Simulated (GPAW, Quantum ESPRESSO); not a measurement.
## Ti K-edge XANES of KTiS2 (R3m)

Do two independent programs agree on the Ti K edge of KTiS2 (R3m)? The same cell and functional are run with XSpectra and with GPAW.

Method: core-hole supercells, plane-wave PAW LDA (first program; GPAW 26.7.0 follows as the second), in Quantum ESPRESSO 7.5.

### 1. Set-up

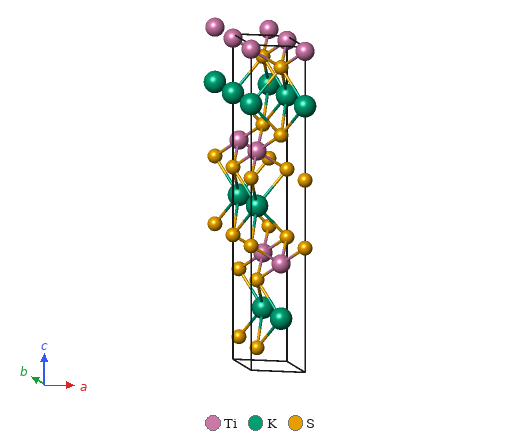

The starting structure, seen slightly off an axis (titanium pink, potassium teal, sulfur orange). 1×2×1 cells are drawn. This picture shows the conventional cell, with its axes. Bonds to atoms that aren't drawn are left out. Some periodic images of atoms are drawn too.

### 2. The field without a hole (Quantum ESPRESSO)

A plain self-consistent run shows whether there is a gap, which decides the set-up of the core-hole run.

The PAW data sets are made with ld1.x, with reconstruction data.

The input, scf.in:

```
&control
   calculation='scf', prefix='x', pseudo_dir='../pp', outdir='tmp', tprnfor=.true.
/
&system
   ibrav=0, nat=4, ntyp=3, nbnd=17
   ecutwfc=41, ecutrho=310
   occupations='smearing', smearing='mv', degauss=0.015
/
&electrons
   conv_thr=4.0e-08, electron_maxstep=120
   mixing_beta=0.5
/
ATOMIC_SPECIES
Ti3 1.0 Ti.lda-nx-kjpaw.UPF
K 1.0 K.lda-spn-kjpaw.UPF
S 1.0 S.lda-nl-kjpaw.UPF
CELL_PARAMETERS angstrom
  1.82503222 1.05368284 7.37177871
  -1.82503222 1.05368284 7.37177871
  0.00000000 -2.10736569 7.37177871
ATOMIC_POSITIONS crystal
Ti3  0.01319900 0.01319900 0.01319900
K    0.18166900 0.18166900 0.18166900
S    0.40932100 0.40932100 0.40932100
S    0.61781200 0.61781200 0.61781200
K_POINTS automatic
9 9 9 0 0 0
```

Started as:

```console
$ OMP_NUM_THREADS=1 mpirun --oversubscribe --bind-to none -np 4 pw.x -nk 4 -in scf.in > scf.out
```

The log of the run:

```text
     [... banner and references ...]
using ibrav=0 with symmetry is DISCOURAGED, use correct ibrav instead

     G-vector sticks info
     --------------------

     Using Slab Decomposition

     bravais-lattice index     =            0
     lattice parameter (alat)  =      14.4887  a.u.
     unit-cell volume          =     573.9851 (a.u.)^3
     number of atoms/cell      =            4
     number of atomic types    =            3
     number of electrons       =        25.00
     number of Kohn-Sham states=           17
     kinetic-energy cutoff     =      41.0000  Ry
     charge density cutoff     =     310.0000  Ry
     scf convergence threshold =      4.0E-08
     mixing beta               =       0.5000
     number of iterations used =            8  plain     mixing
     Exchange-correlation= SLA  PZ   NOGX NOGC
                           (   1   1   0   0   0   0   0)

     celldm(1)=  14.488681  celldm(2)=   0.000000  celldm(3)=   0.000000
     celldm(4)=   0.000000  celldm(5)=   0.000000  celldm(6)=   0.000000

     crystal axes: (cart. coord. in units of alat)
               a(1) = (   0.238035   0.137429   0.961485 )
               a(2) = (  -0.238035   0.137429   0.961485 )
               a(3) = (   0.000000  -0.274859   0.961485 )

     reciprocal axes: (cart. coord. in units 2 pi/alat)
               b(1) = (  2.100533  1.212743  0.346686 )
               b(2) = ( -2.100533  1.212743  0.346686 )
               b(3) = (  0.000000 -2.425486  0.346686 )

     PseudoPot. #1 for Ti:     Pseudo is Projector augmented-wave + core cor, Zval =  4.0

     ../pp/K.lda-spn-kjpaw.UPF
     Pseudo is Projector augmented-wave + core cor, Zval =  9.0
     Shape of augmentation charge: PSQ
     Using radial grid of 1165 points,  6 beta functions with:
                l(1) =   0
                l(2) =   0
                l(3) =   1
                l(4) =   1
                l(5) =   2
                l(6) =   2
     Q(r) pseudized with 0 coefficients

     ../pp/S.lda-nl-kjpaw.UPF
     Pseudo is Projector augmented-wave + core cor, Zval =  6.0
     Shape of augmentation charge: PSQ
     Using radial grid of 1151 points,  4 beta functions with:
                l(1) =   0
                l(2) =   0
                l(3) =   1
                l(4) =   1
     Q(r) pseudized with 0 coefficients

     atomic species   valence    mass     pseudopotential
     Ti3               4.00     1.00000     Ti( 1.00)
     K                 9.00     1.00000     K ( 1.00)
     S                 6.00     1.00000     S ( 1.00)

      6 Sym. Ops. (no inversion) found

   Cartesian axes

     site n.     atom                  positions (alat units)
         1        Ti3    tau(   1) = (  -0.0000000  -0.0000000   0.0380719  )
         2        K      tau(   2) = (   0.0000000  -0.0000000   0.5240158  )
         3        S      tau(   3) = (  -0.0000000  -0.0000000   1.1806675  )
         4        S      tau(   4) = (   0.0000000  -0.0000000   1.7820501  )

     number of k points=    85  Marzari-Vanderbilt smearing, width (Ry)=  0.0150
                       cart. coord. in units 2pi/alat
        k(    1) = (   0.0000000   0.0000000   0.0000000), wk =   0.0027435
        k(    2) = (   0.0000000  -0.2694985   0.0385207), wk =   0.0164609
        k(    3) = (   0.0000000  -0.5389969   0.0770414), wk =   0.0164609
        k(    4) = (   0.0000000  -0.8084954   0.1155620), wk =   0.0164609
        k(    5) = (   0.0000000  -1.0779939   0.1540827), wk =   0.0164609
[...]
k(   83) = (   1.6337477   0.9432447  -0.1926034), wk =   0.0164609
        k(   84) = (  -0.0000000   0.0000000   0.4622481), wk =   0.0054870
        k(   85) = (  -0.0000000   2.1559878   0.1540827), wk =   0.0164609

     Dense  grid:    52909 G-vectors     FFT dimensions: (  81,  81,  81)

     Smooth grid:    20349 G-vectors     FFT dimensions: (  60,  60,  60)

[...]
9.5680

          k =-0.2334-0.1347 0.0770 (  2521 PWs)   bands (ev):

[...]
k =-0.2334-0.4042 0.1156 (  2533 PWs)   bands (ev):

[...]
k =-0.2334-0.6737 0.1541 (  2538 PWs)   bands (ev):

[...]
k =-0.2334-0.9432 0.1926 (  2545 PWs)   bands (ev):

[...]
k =-0.2334 1.2127-0.1156 (  2557 PWs)   bands (ev):

[...]
k =-0.2334 0.9432-0.0770 (  2553 PWs)   bands (ev):

[...]
k =-0.2334 0.6737-0.0385 (  2540 PWs)   bands (ev):

[...]
k =-0.2334 0.4042 0.0000 (  2539 PWs)   bands (ev):

[...]
k =-0.4668-0.2695 0.1541 (  2534 PWs)   bands (ev):

[...]
k =-0.4668 1.3475-0.0770 (  2560 PWs)   bands (ev):

[...]
k =-0.4668 1.0780-0.0385 (  2548 PWs)   bands (ev):

[...]
k =-0.4668 0.8085 0.0000 (  2557 PWs)   bands (ev):

[...]
k =-0.7002 1.4822-0.0385 (  2556 PWs)   bands (ev):

[...]
k =-0.7002 1.2127 0.0000 (  2545 PWs)   bands (ev):

[...]
k =-0.9336 1.6170 0.0000 (  2549 PWs)   bands (ev):

[...]
k =-0.0000 0.0000 0.1156 (  2525 PWs)   bands (ev):

[...]
k =-0.0000 1.3475-0.0770 (  2537 PWs)   bands (ev):

[...]
k =-0.0000 1.0780-0.0385 (  2547 PWs)   bands (ev):

[...]
k =-0.2334 1.4822-0.0385 (  2550 PWs)   bands (ev):

[...]
k = 1.1670 0.6737-0.2696 (  2550 PWs)   bands (ev):

[...]
k = 1.1670 0.4042-0.2311 (  2553 PWs)   bands (ev):

[...]
k = 1.1670 0.1347-0.1926 (  2551 PWs)   bands (ev):

[...]
k = 0.9336 0.5390-0.1926 (  2552 PWs)   bands (ev):

[...]
k = 0.9336 0.2695-0.1541 (  2550 PWs)   bands (ev):

[...]
k = 0.7002 0.4042-0.1156 (  2551 PWs)   bands (ev):

[...]
k = 1.4004 0.8085-0.2311 (  2548 PWs)   bands (ev):

[...]
k = 1.4004 0.5390-0.1926 (  2548 PWs)   bands (ev):

[...]
k = 1.1670 0.6737-0.1541 (  2552 PWs)   bands (ev):

[...]
k =-0.0000-0.0000 0.3467 (  2533 PWs)   bands (ev):

[...]
k =-0.0000-0.2695 0.3852 (  2523 PWs)   bands (ev):

[...]
k =-0.2334-0.1347 0.4237 (  2522 PWs)   bands (ev):

[...]
k =-0.2334 1.7517 0.1541 (  2548 PWs)   bands (ev):

[...]
k = 1.6337 0.9432-0.1926 (  2533 PWs)   bands (ev):

[...]
9.3341

          k =-0.0000 0.0000 0.4622 (  2494 PWs)   bands (ev):

[...]
3.5574   4.0019   5.6996   5.6996   7.0477   7.0477   7.6722   9.4188
     9.4188

          k =-0.0000 2.1560 0.1541 (  2520 PWs)   bands (ev):

   -23.7504  -7.8315  -7.3407  -7.2634  -6.2715  -5.7582   2.2092   3.0725
     3.5963   4.4231   4.9743   5.3882   7.1086   7.3263   7.8464   8.8553
     9.3670

     the Fermi energy is     7.0771 ev

!    total energy              =    -321.78876680 Ry
     total all-electron energy =     -4497.615035 Ry
     estimated scf accuracy    <          3.2E-09 Ry
     smearing contrib. (-TS)   =      -0.00137312 Ry
     internal energy E=F+TS    =    -321.78739368 Ry

     The total energy is F=E-TS. E is the sum of the following terms:
     one-electron contribution =      -8.27744259 Ry
     hartree contribution      =      17.32112180 Ry
     xc contribution           =     -41.38900268 Ry
     ewald contribution        =     -89.06736595 Ry
     one-center paw contrib.   =    -200.37470425 Ry

     convergence has been achieved in  11 iterations

     Forces acting on atoms (cartesian axes, Ry/au):

     atom    1 type  1   force =     0.00000000   -0.00000000   -0.00082662
     atom    2 type  2   force =    -0.00000000    0.00000000    0.00329578
     atom    3 type  3   force =     0.00000000    0.00000000   -0.00618700
     atom    4 type  3   force =    -0.00000000    0.00000000    0.00371784

     Total force =     0.007978     Total SCF correction =     0.000129

     XML data file, charge density, pseudopotentials, collected wavefunctions

=------------------------------------------------------------------------------=
   JOB DONE.
=------------------------------------------------------------------------------=
```

Run time: 47 s. Hardware: 4 MPI ranks of Arm Neoverse V2, shared host; peak memory 0.15 GiB; 3.2 min of CPU time.

Absorbing atoms carry a label of their own (element plus a letter or digit), as the spectrum program needs them as separate species.

The mesh shows no gap, so the system is treated as a metal and the core electron is put at the Fermi level (neutral cell).

### 3. Spectrum without a core hole, Ti atom 1 (Quantum ESPRESSO)

Without a hole the spectrum is the empty density of states of the right symmetry on the absorber, weighted by matrix elements. It needs only the small cell and serves as the baseline.

The absorber has 3 S at 2.51 Å and 3 S at 2.52 Å (octahedral, site symmetry 3m).

The input, xspectra.in:

```
&input_xspectra
   calculation='xanes_dipole', edge='K'
   prefix='x', outdir='tmp', xiabs=1, xe0=7.0771
   xonly_plot=.false., x_save_file='xanes.sav'
   xniter=3000, xcheck_conv=20, xerror=0.005
   xcoordcrys=.false., xepsilon(1)=1, xepsilon(2)=0, xepsilon(3)=0
/
&plot
   xnepoint=413, xemin=-10, xemax=45, terminator=.true., cut_occ_states=.true.
   xgamma=0.4
/
&pseudos
   filecore='../Ti.wfc'
/
&cut_occ
   cut_desmooth=0.1, cut_stepl=0.05, cut_stepu=0.05, cut_ierror=1e-5
/
8 8 8 0 0 0
```

Started as:

```console
$ OMP_NUM_THREADS=1 mpirun --oversubscribe --bind-to none -np 4 xspectra.x -nk 4 -in xspectra.in > xspectra.out
```

The log of the run:

```text
     [... banner and references ...]
Reading input_file

     calculation: xanes_dipole

     xepsilon  [cartesian coordinates]:   1.000000   0.000000   0.000000

     xonly_plot: FALSE
        => complete calculation: Lanczos + spectrum plot

     filecore (core-wavefunction file): ../Ti.wfc

     main plot parameters:
        cut_occ_states: TRUE
        gamma_mode:  constant
        -> using xgamma [eV]:  0.40
        xemin [eV]: -10.00
        xemax [eV]:  45.00
        xnepoint:  413
        xe0 [eV]:   7.077100 (energy zero read in input file)

[...]
Results of STEP 1 successfully written in x_save_file
     x_save_file name:
     ->  xanes.sav
     x_save_file version:  2

     ... End STEP 1 ...

     ... Begin STEP 2 ...

     The spectrum is calculated using the following parameters:
        xe0 [eV]:    7.0771
        the occupied states are elimintate from the spectrum
        xemin [eV]: -10.00
        xemax [eV]:  45.00
        xnepoint:  413
        constant broadening parameter [eV]:    0.400
        Core level energy [eV]:  -4966.
         (from electron binding energy of neutral atoms in X-ray data booklet)

     Cross-section successfully written in xanes.dat

     ... End STEP 2 ...

                                END JOB XSpectra
```

Elapsed: 6.3 min, on 4 MPI ranks; peak memory 0.12 GiB.

The Ti K spectrum, Ti atom 1, no core hole (energy from the energy zero of the input (xe0, at the border of filled and empty states); intensity scaled to a mean of 1 over the first 20 eV; the points at xe0, where the cut of filled states can leave a spike, are interpolated; polarised curves are means over the symmetry-equivalent atoms):

| E (eV) | isotropic | ε ⊥ c | ε ∥ c |
| --- | --- | --- | --- |
| -2.0 | 0.03 | 0.03 | 0.02 |
| -0.5 | 0.05 | 0.05 | 0.03 |
| 1.0 | 0.12 | 0.15 | 0.06 |
| 2.5 | 0.14 | 0.15 | 0.12 |
| 4.0 | 0.31 | 0.31 | 0.30 |
| 5.5 | 0.85 | 0.76 | 1.01 |
| 7.0 | 1.08 | 1.17 | 0.88 |
| 8.5 | 1.62 | 1.58 | 1.71 |
| 10.0 | 1.31 | 1.30 | 1.35 |
| 11.5 | 1.01 | 0.99 | 1.04 |
| 13.0 | 1.13 | 1.16 | 1.07 |
| 14.5 | 1.27 | 1.31 | 1.18 |
| 16.0 | 1.08 | 0.98 | 1.28 |
| 17.5 | 1.51 | 1.51 | 1.51 |
| 19.0 | 1.78 | 1.96 | 1.42 |
| 20.5 | 1.31 | 1.25 | 1.42 |
| 22.0 | 1.43 | 1.43 | 1.43 |
| 23.5 | 1.45 | 1.52 | 1.32 |
| 25.0 | 1.37 | 1.34 | 1.44 |
| 26.5 | 1.42 | 1.45 | 1.35 |
| 28.0 | 1.52 | 1.60 | 1.36 |
| 29.5 | 1.37 | 1.44 | 1.24 |
| 31.0 | 1.28 | 1.19 | 1.47 |

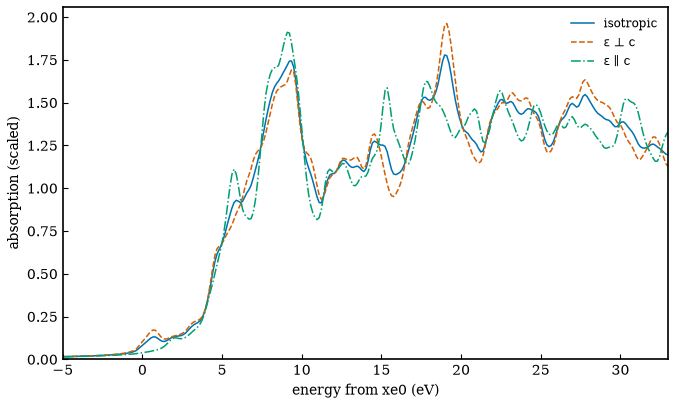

The Ti K edge, Ti atom 1, no core hole: main maxima at 9.4, 19.0 and 27.8 eV.

Main maxima below 30 eV (height): 9.4 eV (1.74), 14.6 eV (1.28), 19.0 eV (1.78), 22.6 eV (1.52), 24.2 eV (1.46) and 27.8 eV (1.55). A K edge sees empty p states. The first eV above the zero hold little dipole weight, as the lowest empty bands are of d character; the main edge, of 4p character, rises through 0.6 near 5 eV above the zero.

### 4. Another broadening

The final state's lifetime shortens with energy, so measured features broaden above the edge; the saved Lanczos coefficients are redrawn with a width that grows.

The input, xspectra_plot.in:

```
&input_xspectra
   calculation='xanes_dipole', edge='K'
   prefix='x', outdir='tmp', xiabs=1, xe0=7.0771
   xonly_plot=.true., x_save_file='xanes.sav'
   xniter=3000, xcheck_conv=20, xerror=0.005
   xcoordcrys=.false., xepsilon(1)=1, xepsilon(2)=0, xepsilon(3)=0
/
&plot
   xnepoint=413, xemin=-10, xemax=45, terminator=.true., cut_occ_states=.true.
   gamma_mode='variable', gamma_energy(1)=4, gamma_energy(2)=25, gamma_value(1)=0.47, gamma_value(2)=4
/
&pseudos
   filecore='../Ti.wfc'
/
&cut_occ
   cut_desmooth=0.1, cut_stepl=0.05, cut_stepu=0.05, cut_ierror=1e-5
/
8 8 8 0 0 0
```

Started as:

```console
$ OMP_NUM_THREADS=1 xspectra.x -in xspectra_plot.in > xspectra_plot.out
```

The log of the run:

```text
     [... banner and references ...]
Reading input_file
     -------------------------------------------------------------------------

     calculation: xanes_dipole

     xonly_plot: TRUE
        => only the spectrum plot

     main plot parameters:
        cut_occ_states: TRUE
        gamma_mode:  variable
        -> first, constant up to point ( 4.00, 0.47) [eV]
        -> then, linear up to point (25.00, 4.00) [eV]
        -> finally, constant up to xemax
        xemin [eV]: -10.00
        xemax [eV]:  45.00
        xnepoint:  413
[...]
xemin [eV]: -10.00
        xemax [eV]:  45.00
        xnepoint:  413
        energy-dependent broadening parameter:
         -> first, constant up to point ( 4.00, 0.47) [eV]
         -> then, linear up to point (25.00, 4.00) [eV]
         -> finally, constant up to xemax
        Core level energy [eV]:  -4966.
         (from electron binding energy of neutral atoms in X-ray data booklet)

     Cross-section successfully written in xanes.dat

     -------------------------------------------------------------------------
                                END JOB XSpectra
     -------------------------------------------------------------------------
[key lines of the parts left out:]
Fermi level [eV]:   7.4308
```

Run time: 12 s. Hardware: 1 MPI rank; peak memory 0.06 GiB.

With a Lorentzian half width 0.47 eV up to 4 eV, rising linearly to 4 eV at 25 eV, the maxima are 8.8 eV (1.45) and 19.1 eV (1.39).

### 5. Reference energy of the supercell (Quantum ESPRESSO)

The photon energy needs a difference of total energies, so the cell and mesh of the coming hole run are first run without a hole.

The input, scf.in:

```
&control
   calculation='scf', prefix='x', pseudo_dir='../pp', outdir='tmp', tprnfor=.true.
/
&system
   ibrav=0, nat=12, ntyp=3, nbnd=47
   ecutwfc=41, ecutrho=310
   occupations='smearing', smearing='mv', degauss=0.015
/
&electrons
   conv_thr=1.2e-07, electron_maxstep=120
   mixing_beta=0.5
/
ATOMIC_SPECIES
Ti 1.0 Ti.lda-nx-kjpaw.UPF
K 1.0 K.lda-spn-kjpaw.UPF
S 1.0 S.lda-nl-kjpaw.UPF
CELL_PARAMETERS angstrom
  0.00000000 6.32209707 0.00000000
  5.47509667 3.16104853 0.00000000
  -1.82503222 -1.05368284 -7.37177871
ATOMIC_POSITIONS crystal
Ti   0.00000000 0.98680100 0.96040300
Ti   0.33333333 0.32013433 0.96040300
Ti   0.66666667 0.65346767 0.96040300
K    0.00000000 0.81833100 0.45499300
K    0.33333333 0.15166433 0.45499300
K    0.66666667 0.48499767 0.45499300
S    0.00000000 0.59067900 0.77203700
S    0.33333333 0.92401233 0.77203700
S    0.66666667 0.25734567 0.77203700
S    0.00000000 0.38218800 0.14656400
S    0.33333333 0.71552133 0.14656400
S    0.66666667 0.04885467 0.14656400
K_POINTS automatic
5 5 4 0 0 0
```

Started as:

```console
$ OMP_NUM_THREADS=1 mpirun --oversubscribe --bind-to none -np 4 pw.x -nk 4 -in scf.in > scf.out
```

The log of the run:

```text
     [... banner and references ...]
[banner, memory and clock lines left out]
Found identity + (  0.3333  0.3333  0.0000) symmetry
     This is a supercell, fractional translations are disabled
     using ibrav=0 with symmetry is DISCOURAGED, use correct ibrav instead

     G-vector sticks info

     bravais-lattice index     =            0
     lattice parameter (alat)  =      11.9470  a.u.
     unit-cell volume          =    1721.9552 (a.u.)^3
[...]
atom    1 type  1   force =    -0.00000058   -0.00000034   -0.00070936
     atom    2 type  1   force =    -0.00000058   -0.00000050   -0.00070978
     atom    3 type  1   force =    -0.00000072   -0.00000025   -0.00070978
[...]
atom   11 type  3   force =     0.00000736   -0.00000543    0.00357422
     atom   12 type  3   force =    -0.00000102    0.00000909    0.00357422

     Total force =     0.013607     Total SCF correction =     0.000254

     XML data file, charge density, pseudopotentials, collected wavefunctions
[key lines of the parts left out:]
!    total energy              =    -965.36643425 Ry
the Fermi energy is     7.0808 ev
convergence has been achieved in  13 iterations
```

It took 95 s on 4 MPI ranks; peak memory 0.33 GiB.

Reference energy: -183579.512 eV with the cores included.

(Continued in part 2 of 5.)

[Banner, clock and machine lines of the logs are left out without a mark of their own.]

[Logs are printed without paths, hosts, clocks, repeated set-up lines and the standing remarks that a program may print on its own settings, such as how far it seeks lower states.]

[Hosts, paths, dates, database ids (printed as entryN), source tags and the programs' standing remarks are cut or masked in the printed files.]

[Lists of maxima count a maximum above −3 eV only where it reaches 4 % of the highest in the window and stands out from its surroundings by 2 % of it (1.5 % where it reaches 55 %); shoulders and weaker maxima are passed over, and of the rest the first, up to two pre-edge ones and the few strongest are named.]
